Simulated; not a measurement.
# How the lattice of Li takes up heat

Li, hexagonal, space group P6₃/mmc (No. 194), a = 3.053 Å and c = 5.003 Å. The phonons behind the curve were computed with PBEsol by density-functional perturbation theory on 4 × 4 × 2 wavevectors, at the computed lattice constants.

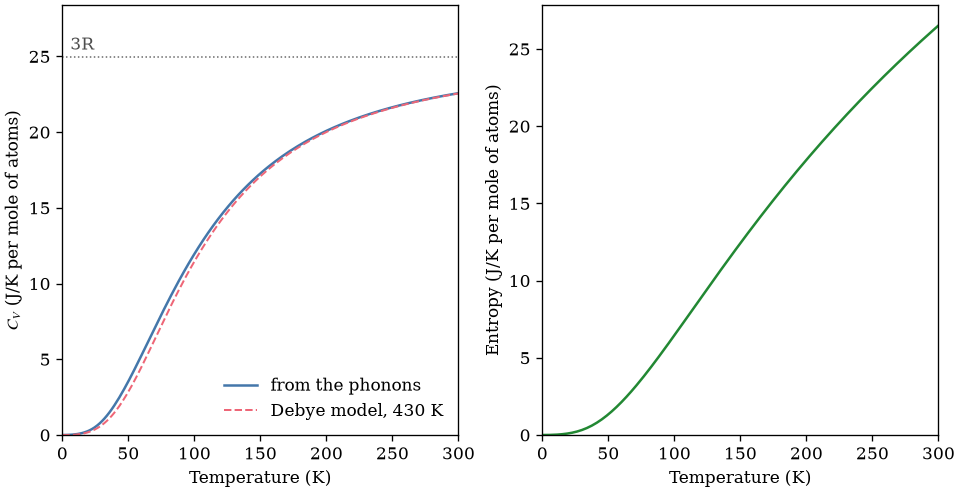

At 300 K the heat capacity is 22.6 J/K per mole of atoms, 91 % of the classical 3R = 24.9. It passes half of the classical value at 104 K. The highest phonon frequency is 331 cm⁻¹, which corresponds to 476 K: far below that temperature the stiffest modes are hardly excited. The dashed line is a Debye model with 430 K, taken from the second moment of the spectrum. It departs most near 62 K, where it is 0.8 J/K lower than the sum over the computed modes. The vibrational entropy at 300 K is 26.5 J/K per mole of atoms. The calculation is harmonic and at constant volume, so a measured heat capacity at constant pressure lies somewhat higher at high temperature.

Li normally takes another structure (Im3̄m).

Cost of the run (DFPT phonons, PBEsol, Li, 2 atoms, k-mesh 16×16×8, cutoff 420 eV, q-mesh 4×4×2): 37 s of wall time on 2 threads of AMD EPYC 9R45 (Zen 5), shared host.
